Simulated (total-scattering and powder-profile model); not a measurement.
# Preferred orientation in the powder pattern of EuCoGe₃

EuCoGe₃ in the tetragonal space group I4mm, a = 4.289 Å and c = 9.859 Å (computed by DFT). The lines were simulated for Cu Kα₁ radiation, once for crystallites that point in all directions alike and once for a sample with a preferred orientation. Lines that stand closer than their width are drawn as one, and each pattern is scaled to its own strongest.

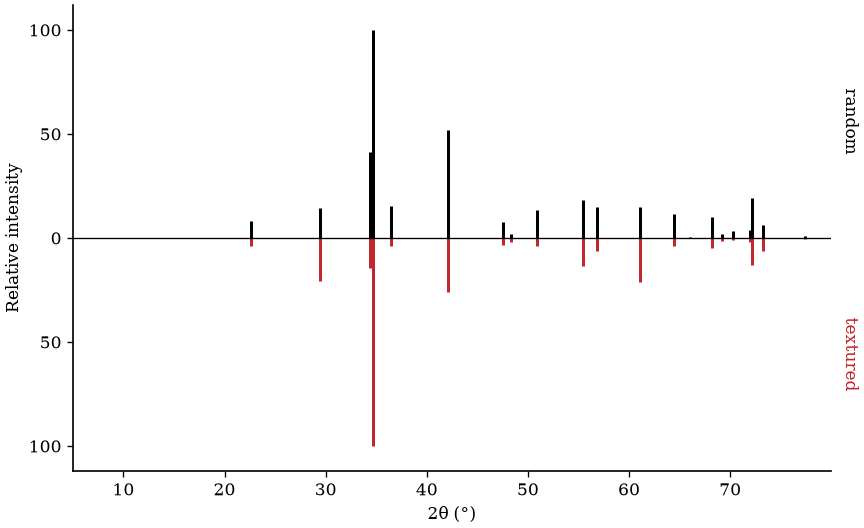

The clearest sign is the peak at 34.4°, (103): 41 % of the strongest in the random powder, 14 % in the textured one. The texture follows the March–Dollase function with parameter 0.5, under 1: crystallites lie mostly with (111) planes parallel to the sample's surface, as plates do, and reflections of planes near to them gain.
